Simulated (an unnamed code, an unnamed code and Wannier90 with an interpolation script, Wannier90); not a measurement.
# G0W0 band structure of CaF2 (Fluorite), part 2 of 3

G0W0 gives levels on a mesh alone; what do the bands of CaF2 (Fluorite) look like between the points?

unnamed code; LDA, Wannier functions and G0W0, plane waves, PAW. Known limits of the many-body steps: not at the basis limit.

So far. Step 2 (LDA bands): The gap is indirect, with the least direct gap 0.26 eV higher.

## Step 4: Wannier functions by Wannier90 (Ca:4s F:2p) on 16×16×16

Localised functions give a small Hamiltonian that interpolates between mesh points at no cost.

This step: maximally localised Wannier functions from the overlaps of LDA states (plane waves, PAW).

w.win reads:

```
num_iter = 1200
conv_tol = 1.0e-8
conv_window = 5
dis_num_iter = 4000
dis_conv_tol = 1.0e-8
dis_mix_ratio = 0.7
write_hr = true
use_ws_distance = false
num_print_cycles = 50
! dft wannier90 interface
! projections by site (counted from 0) and shell: 0 4S, 1 2P, 2 2P
! states of the run's bands (counted from 1): 1-21
num_bands = 21
num_wann  = 7
dis_win_min = -0.05
dis_win_max = 19.81
dis_froz_min = -0.05
dis_froz_max = 10.32
guiding_centres = true

begin unit_cell_cart
Ang
                      0.0                    2.731                    2.731
                    2.731                      0.0                    2.731
                    2.731                    2.731                      0.0
end unit_cell_cart

begin atoms_frac
Ca                       0.0                      0.0                      0.0
F                       0.25                     0.25                     0.25
F                       0.75                     0.75                     0.75
end atoms_frac

mp_grid = 16 16 16

[... the mesh's points ...]
```

The run is started by

```bash
> OMP_NUM_THREADS=1 mpirun -n 8 wannier90.x w > wannier90.x.log
```

Numbers of over 12 decimals in the logs are rounded to 6 here.

Output:

```text
TEM
                                    ------

                              Lattice Vectors (Ang)
                    a_1     0.000000   2.731000   2.731000
                    a_2     2.731000   0.000000   2.731000
                    a_3     2.731000   2.731000   0.000000

                   Unit Cell Volume:      40.73757  (Ang^3)

                        Reciprocal-Space Vectors (Ang^-1)
                    b_1    -1.150345   1.150345   1.150345
                    b_2     1.150345  -1.150345   1.150345
                    b_3     1.150345   1.150345  -1.150345

 *----------------------------------------------------------------------------*
 |   Site       Fractional Coordinate          Cartesian Coordinate (Ang)     |
 +----------------------------------------------------------------------------+
 | ca   1   0.00000   0.00000   0.00000   |    0.00000   0.00000   0.00000    |
 | f    1   0.25000   0.25000   0.25000   |    1.36550   1.36550   1.36550    |
 | f    2   0.75000   0.75000   0.75000   |    4.09650   4.09650   4.09650    |
 *----------------------------------------------------------------------------*
                                ------------
                                K-POINT GRID
                                ------------

             Grid size = 16 x 16 x 16      Total points = 4096

 *---------------------------------- MAIN ------------------------------------*
 |  Number of Wannier Functions               :                 7             |
 |  Number of Objective Wannier Functions     :                 7             |
 |  Number of input Bloch states              :                21             |
 |  Output verbosity (1=low, 5=high)          :                 1             |
 |  Timing Level (1=low, 5=high)              :                 1             |
 |  Optimisation (0=memory, 3=speed)          :                 3             |
 |  Length Unit                               :               Ang             |
 |  Post-processing setup (write *.nnkp)      :                 F             |
 |  Using Gamma-only branch of algorithms     :                 F             |
 *----------------------------------------------------------------------------*
 *------------------------------- WANNIERISE ---------------------------------*
 |  Total number of iterations                :              1200             |
 |  Number of CG steps before reset           :                 5             |
 |  Trial step length for line search         :             2.000             |
 |  Convergence tolerence                     :         0.100E-07             |
 |  Convergence window                        :                 5             |
 |  Iterations between writing output         :                50             |
 |  Iterations between backing up to disk     :               100             |
 |  Write r^2_nm to file                      :                 F             |
 |  Write xyz WF centres to file              :                 F             |
 |  Write on-site energies <0n|H|0n> to file  :                 F             |
 |  Use guiding centre to control phases      :                 T             |
 |  Use phases for initial projections        :                 F             |
 |  Iterations before starting guiding centres:                 0             |
 |  Iterations between using guiding centres  :                 1             |
 *----------------------------------------------------------------------------*
 *------------------------------- DISENTANGLE --------------------------------*
 |  Using band disentanglement                :                 T             |
 |  Total number of iterations                :              4000             |
 |  Mixing ratio                              :             0.700             |
 |  Convergence tolerence                     :         1.000E-08             |
 |  Convergence window                        :                 3             |
 *----------------------------------------------------------------------------*
 *-------------------------------- PLOTTING ----------------------------------*
 |  Plotting Hamiltonian in WF basis          :                 T             |
 *----------------------------------------------------------------------------*

 *---------------------------------- K-MESH ----------------------------------*
 +----------------------------------------------------------------------------+
 |                    Distance to Nearest-Neighbour Shells                    |
 |                    ------------------------------------                    |
 |          Shell             Distance (Ang^-1)          Multiplicity         |
 |          -----             -----------------          ------------         |
 |             1                   0.124529                      8            |
 |             2                   0.143793                      6            |
 |             3                   0.203354                     12            |
 |             4                   0.238454                     24            |
 |             5                   0.249057                      8            |
 |             6                   0.287586                      6            |
 |             7                   0.313390                     24            |
[...]
|                   Outer:   -0.05000  to   19.81000  (eV)                   |
 |                   Inner:   -0.05000  to   10.32000  (eV)                   |
 +----------------------------------------------------------------------------+
   Number of target bands to extract:    7

                   Unitarised projection of Wannier functions
                   ------------------------------------------
   A_mn = <psi_m|g_n> --> S = A.A^+ --> U = S^-1/2.A
   In dis_project... done
   Using an inner window (linner = T)
   In dis_proj_froz... done

                   Extraction of optimally-connected subspace
                   ------------------------------------------
 +---------------------------------------------------------------------+<-- DIS
 |  Iter     Omega_I(i-1)      Omega_I(i)      Delta (frac.)           |<-- DIS
 +---------------------------------------------------------------------+<-- DIS
       1       9.48605002       9.27357453       2.291E-02                <-- DIS
       2       9.31640955       9.17650255       1.525E-02                <-- DIS
       3       9.20592431       9.10923511       1.061E-02                <-- DIS
      50       8.55179228       8.54953087       2.645E-04                <-- DIS
     100       8.51982523       8.51963471       2.236E-05                <-- DIS
     150       8.51709956       8.51707314       3.102E-06                <-- DIS
     200       8.51674124       8.51673632       5.777E-07                <-- DIS
     250       8.51667873       8.51667775       1.150E-07                <-- DIS
     300       8.51666628       8.51666612       1.927E-08                <-- DIS

             <<<      Delta < 1.000E-08  over  3 iterations     >>>
             <<< Disentanglement convergence criteria satisfied >>>

        Final Omega_I     8.51666484 (Ang^2)

 +----------------------------------------------------------------------------+

 Writing checkpoint file w.chk... done

 *------------------------------- WANNIERISE ---------------------------------*
 +--------------------------------------------------------------------+<-- CONV
 | Iter  Delta Spread     RMS Gradient      Spread (Ang^2)            |<-- CONV
 +--------------------------------------------------------------------+<-- CONV

 ------------------------------------------------------------------------------
 Initial State
  WF centre and spread    1  ( -0.000000,  0.000000,  0.000000 )     4.50184018
  WF centre and spread    2  (  1.365500,  1.365500,  1.365500 )     0.71580812
  WF centre and spread    3  (  1.365500,  1.365500,  1.365500 )     0.71580812
  WF centre and spread    4  (  1.365500,  1.365500,  1.365500 )     0.71580812
  WF centre and spread    5  (  4.096500,  4.096500,  4.096500 )     0.71580812
  WF centre and spread    6  (  4.096500,  4.096500,  4.096500 )     0.71580812
  WF centre and spread    7  (  4.096500,  4.096500,  4.096500 )     0.71580812
  Sum of centres and spreads ( 16.386000, 16.386000, 16.386000 )     8.79668887

      0     0.880E+01     0.0000000000        8.7966888669       9.28  <-- CONV
        O_D=      0.0014823 O_OD=      0.2785417 O_TOT=      8.7966889 <-- SPRD
 ------------------------------------------------------------------------------
 Cycle:      1
  WF centre and spread    1  ( -0.000000,  0.000000,  0.000000 )     4.50368604
  WF centre and spread    2  (  1.365500,  1.365500,  1.365500 )     0.71174821
  WF centre and spread    3  (  1.365500,  1.365500,  1.365500 )     0.71174821
[...]
Sum of centres and spreads ( 16.386000, 16.386000, 16.386000 )     8.77417530

      1    -0.225E-01     0.0455779679        8.7741753016       9.33  <-- CONV
        O_D=      0.0014939 O_OD=      0.2560166 O_TOT=      8.7741753 <-- SPRD
 Delta: O_D=  0.1154598E-04 O_OD= -0.2252511E-01 O_TOT= -0.2251357E-01 <-- DLTA
 ------------------------------------------------------------------------------
 Cycle:     50
[...]
Sum of centres and spreads ( 16.386000, 16.386000, 16.386000 )     8.69666006

     50    -0.159E-05     0.0005728898        8.6966600557      11.32  <-- CONV
        O_D=      0.0013060 O_OD=      0.1786893 O_TOT=      8.6966601 <-- SPRD
 Delta: O_D= -0.1263796E-07 O_OD= -0.1580541E-05 O_TOT= -0.1593179E-05 <-- DLTA
 ------------------------------------------------------------------------------

             <<<     Delta < 1.000E-08  over  5 iterations     >>>
             <<< Wannierisation convergence criteria satisfied >>>

 Final State
[...]
WF centre and spread    3  (  1.365500,  1.365500,  1.365500 )     0.68616375
  WF centre and spread    4  (  1.365500,  1.365500,  1.365500 )     0.68616375
  WF centre and spread    5  (  4.096500,  4.096500,  4.096500 )     0.68616375
  WF centre and spread    6  (  4.096500,  4.096500,  4.096500 )     0.68616375
  WF centre and spread    7  (  4.096500,  4.096500,  4.096500 )     0.68616375
  Sum of centres and spreads ( 16.386000, 16.386000, 16.386000 )     8.69665296

         Spreads (Ang^2)       Omega I      =     8.516664844
        ================       Omega D      =     0.001302862
                               Omega OD     =     0.178685257
    Final Spread (Ang^2)       Omega Total  =     8.696652962
 ------------------------------------------------------------------------------

 Writing checkpoint file w.chk... done

 *---------------------------------------------------------------------------*
 |                               PLOTTING                                    |
 *---------------------------------------------------------------------------*

 All done: wannier90 exiting
```

Numbers from this step:

| Item | Value |
| --- | --- |
| gauge-invariant spread | 8.517 Å² |
| diagonal spread | 0.001303 Å² |
| off-diagonal spread | 0.1787 Å² |
| total spread | 8.697 Å² |
| disentanglement steps | 317 |
| r.m.s. interpolation error | 0.001533 eV |
| r.m.s. error near the gap | 0.001711 eV |

Near the gap the model misses directly solved bands by 1.7 meV r.m.s. and by 28 meV at most in the window tested. This tests the starting bands, not the corrections carried with them.

Wannier functions, by row:

| function | x (Å) | y (Å) | z (Å) | spread (Å²) | nearest atom | distance (Å) |
| --- | --- | --- | --- | --- | --- | --- |
| 1 | 0 | 0 | 0 | 4.58 | Ca1 | 0 |
| 2 | 1.366 | 1.366 | 1.366 | 0.686 | F2 | 0 |
| 3 | 1.366 | 1.366 | 1.366 | 0.686 | F2 | 0 |
| 4 | 1.366 | 1.366 | 1.366 | 0.686 | F2 | 0 |
| 5 | 4.096 | 4.096 | 4.096 | 0.686 | F3 | 0 |
| 6 | 4.096 | 4.096 | 4.096 | 0.686 | F3 | 0 |
| 7 | 4.096 | 4.096 | 4.096 | 0.686 | F3 | 0 |

Frozen up to 7.43 eV; above it the model need not follow the bands. The electronic bands at the labelled points (eV, zero at the valence-band top):

| point | band 9 | band 10 | band 11 | band 12 | band 13 |
| --- | --- | --- | --- | --- | --- |
| Γ | -2.16 | -0.26 | -0.26 | -0.26 | 6.93 |
| X | -1.68 | -0.37 | -0.37 | 0.00 | 14.38 |
| U | -1.54 | -0.66 | -0.45 | -0.10 | 14.69 |
| jump to K | -1.54 | -0.66 | -0.45 | -0.10 | 14.69 |
| Γ | -2.16 | -0.26 | -0.26 | -0.26 | 6.93 |
| L | -1.33 | -1.27 | -0.85 | -0.85 | 12.72 |
| W | -1.06 | -1.06 | -0.29 | -0.09 | 15.12 |
| X | -1.68 | -0.37 | -0.37 | 0.00 | 14.38 |

The same for Kohn-Sham, solved directly:

| point | band 9 | band 10 | band 11 | band 12 | band 13 |
| --- | --- | --- | --- | --- | --- |
| Γ | -2.16 | -0.26 | -0.26 | -0.26 | 6.93 |
| X | -1.68 | -0.37 | -0.37 | 0.00 | 7.88 |
| U | -1.54 | -0.66 | -0.45 | -0.10 | 8.15 |
| K | -1.54 | -0.66 | -0.45 | -0.10 | 8.15 |
| Γ | -2.16 | -0.26 | -0.26 | -0.26 | 6.93 |
| L | -1.33 | -1.27 | -0.85 | -0.85 | 9.27 |
| W | -1.06 | -1.06 | -0.29 | -0.09 | 8.22 |
| X | -1.68 | -0.37 | -0.37 | 0.00 | 7.88 |

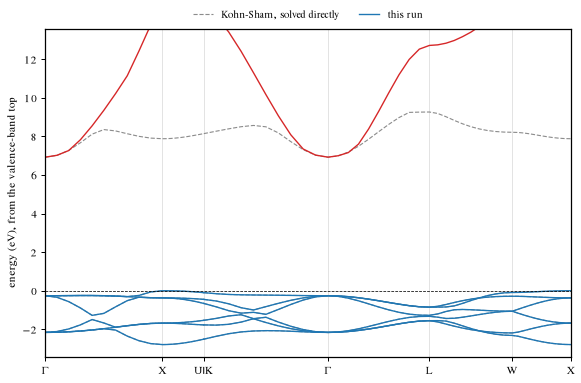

Electronic bands along the path; lines of filled and empty bands in two colours; dashed: Kohn-Sham, solved directly.

## Step 5: G0W0 at every point of the mesh: 8×8×8 mesh, 187 empty bands, screening to 160 eV

Now the one-shot GW correction: screening in the RPA, then the self-energy of the levels asked for.

This step: G0W0 on LDA, plane waves, PAW.

input.yaml reads:

```yaml
crystal:
  lattice:
    - [0.0, 2.731, 2.731]
    - [2.731, 0.0, 2.731]
    - [2.731, 2.731, 0.0]
  atoms:
    - { symbol: Ca, position: [0.0, 0.0, 0.0] }
    - { symbol: F, position: [0.25, 0.25, 0.25] }
    - { symbol: F, position: [0.75, 0.75, 0.75] }
kpoints:
  mp_grid: { grid: [8, 8, 8] }
hamiltonian:
  xc: lda
scf:
  occupations: { method: fixed }
gw:
  n_empty_bands: 187
  ecut_chi: 160.0
  qp_bands: [v6, c1]
  screening: { model: contour_deformation }
```

The run is started by

```bash
> dft run input.yaml --threads 12 --pin off --max-ram 22118MiB --backend cpu --events-out ev --progress --plain --runs-dir out
```

Output:

```text
[...]
Crystal: 3 atoms, lattice volume = 40.738 Å³
Basis set: ecut = 420 eV, 821 PW (Γ)
Bands: 16, of which v1, the nominal top of the filled ones, is band 12 counted from 1 (11 counted from 0)
Symmetry: 48 space group operations
[...]
k-points: 29 of 512
[...]
SCF iter   1: F=—  HF=-3366.626171 eV  |F-HF|=—  |Δ(HF+E_count)|=         —  Δρ=1.95e-2  dr2=1.12e-1  ethr=1.77e-3  ⟨swp⟩=4.3  Hψ=2318  notcnv=0  defer=23
[...]
SCF iter   6: F=-3366.591874 eV  HF=-3366.591874 eV  |F-HF|=2.63e-9  |Δ(HF+E_count)|=   7.57e-9  Δρ=3.25e-6  dr2=3.08e-9  ethr=4.17e-10  ⟨swp⟩=4.2  Hψ=1857  notcnv=0
SCF 1 converged in 6 iterations: F = -3366.591874 eV  dr2 = 3.08e-9
[...]
G₀W₀ screening: q 1/29
[... further progress lines ...]
SCF converged after 6 iterations
Free energy (F): -3366.591874 eV
[...]
Internal energy: -3366.591874 eV  (E = F + TS)
E sigma→0 (E₀):  -3366.591874 eV
Fermi energy:    2.890515 eV
[...]
--- Band table (eV; the first three rows and the last of 29) ---
  k-point 0: bands = [... 8 lower, 0.7286, 2.6314, 2.6314, 2.6314, 9.8157, 11.9369, 11.9369, 14.0858]
  k-point 1: bands = [... 8 lower, 0.8607, 2.4405, 2.5569, 2.5569, 10.2203, 11.9698, 11.9698, 13.9332]
  k-point 2: bands = [... 8 lower, 1.1702, 2.0463, 2.3696, 2.3696, 11.1386, 12.0487, 12.0487, 13.6742]
  k-point 28: bands = [... 8 lower, 1.8264, 1.8264, 2.6045, 2.7987, 11.1072, 12.5447, 12.7423, 12.7423]
--- G₀W₀: contour deformation, 6 samples at zero and on the imaginary axis and 3 off it, 512 q-points, 187 empty bands' worth ---
  eigenvalues of the whole cell's RPA ε∞ on this k-mesh (on a slab, of 1 + 4πα/V) = 2.2543, 2.2543, 2.2543; static W/v taken at q = 0 is 0.443603
  bands read: the sum over 199 bands ends inside a degenerate multiplet in 4 slots, whose members it reads at an even weight; the widest, k=1: bands 199 to 200 (counted from 1) at 1/2 each
    ik  band        ε_KS         Σx   Σc(E_QP)       V_xc       Z   E_QP_lin       E_QP  E_QP is
     0     7      0.7286   -28.8729     5.5068   -21.2144  0.7781    -1.4869    -1.4231  root
     0     8      0.7286   -28.8729     5.5068   -21.2144  0.7781    -1.4869    -1.4231  root
     0     9      0.7286   -28.8729     5.5068   -21.2144  0.7781    -1.4869    -1.4231  root
     0    10      2.6314   -31.5391     5.5133   -23.9872  0.7876     0.5480     0.5928  root
     0    11      2.6314   -31.5391     5.5133   -23.9872  0.7876     0.5480     0.5928  root
     0    12      2.6314   -31.5391     5.5133   -23.9872  0.7876     0.5480     0.5928  root
     0    13      9.8157    -6.1553    -3.4434   -11.1301  0.8803    11.3590    11.3470  root
     1     7      0.8013   -28.9548     5.5020   -21.3020  0.7787    -1.4126    -1.3495  root
     1     8      0.8013   -28.9548     5.5020   -21.3020  0.7787    -1.4126    -1.3495  root
     1     9      0.8607   -29.0487     5.4978   -21.3974  0.7793    -1.3554    -1.2928  root
     1    10      2.4405   -31.0375     5.4565   -23.5317  0.7878     0.3452     0.3913  root
     1    11      2.5569   -31.3976     5.5024   -23.8518  0.7875     0.4680     0.5134  root
     1    12      2.5569   -31.3976     5.5024   -23.8518  0.7875     0.4680     0.5134  root
     1    13     10.2203    -6.6106    -3.4061   -11.5800  0.8772    11.7964    11.7836  root
[...]
28     9      1.8264   -30.4627     5.5016   -22.8443  0.7847    -0.3441    -0.2904  root
    28    10      1.8264   -30.4627     5.5016   -22.8443  0.7847    -0.3441    -0.2904  root
    28    11      2.6045   -31.3720     5.4800   -23.8890  0.7871     0.5579     0.6015  root
    28    12      2.7987   -31.8382     5.5495   -24.2731  0.7874     0.7400     0.7831  root
    28    13     11.1072    -8.1919    -3.9460   -14.7133  0.8560    13.7318    13.6826  root
```

Wall time 3.3 min (12 threads); peak memory 0.94 GiB; 31 min of CPU time.

This step gave:

```yaml
bands_summed: 199
rpa_eps_infinity_on_this_mesh_eigenvalues: 2.254, 2.254, 2.254
plane_waves_in_the_screening_matrix: 169
q_points_in_the_mesh: 512
g0w0_gap_on_the_mesh: 10.46 eV
k_of_the_valence_top: 0, -0.5, -0.5
k_of_the_conduction_bottom: 0, 0, 0
starting_gap_on_the_mesh: 6.925 eV
z_at_the_valence_top: 0.7876
z_at_the_conduction_bottom: 0.8803
least_direct_g0w0_gap_on_the_computed_points: 10.75 eV
```

The gap on the mesh goes from 6.93 eV to 10.46 eV, a correction of +3.54 eV. Between the two edge states, bare exchange in place of the xc potential would open the gap by 12.53 eV, and correlation takes back 8.99 eV.

[end of part 2 of 3]

[Paths, hosts, dates, memory and timing lines, banners, echoed tables and standing remarks are left out of the program output.]

[Logs are printed without paths, hosts, clocks, repeated set-up lines and the standing remarks that a program may print on its own settings, such as how far it seeks lower states.]

[Runs of the session that timed out or met a known fault of the program may be left out.]

[Hosts, paths, dates, database ids (printed as entryN), source tags and the programs' standing remarks are cut or masked in the printed files.]
